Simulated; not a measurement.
# The crystal structure of La

La in the tetragonal space group I4₁/amd; a = 6.030 Å and c = 7.371 Å. The picture shows the structure after relaxing cell and atoms with PBEsol.

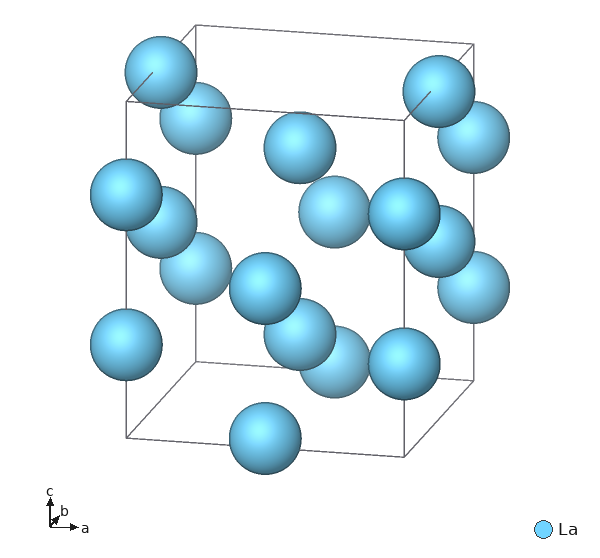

The picture shows more atoms than one cell owns: a corner is shared by eight cells, an edge by four and a face by two. That gives:

| element | place | drawn | share of each | atoms |
| --- | --- | --- | --- | --- |
| La | on an edge | 8 | 1/4 | 2 |
| La | on a face | 8 | 1/2 | 4 |
| La | inside | 2 | 1 | 2 |

So the cell holds 8 La.

Its volume is 268.05 Å³ and the atoms in it weigh 1111.24 u, so the density is 1111.24 × 1.6605 / 268.05 = 6.88 g/cm³.

Whether La takes this structure at room conditions isn't tested here.

The underlying crystal structure is not the ambient form of La, or its cell was measured under non-ambient conditions.

Cost of the run (cell relaxation, PBEsol, La, 4 atoms, k-mesh 10×10×10, cutoff 420 eV): 57 s of wall time on 4 threads of Arm Neoverse V2, shared host.
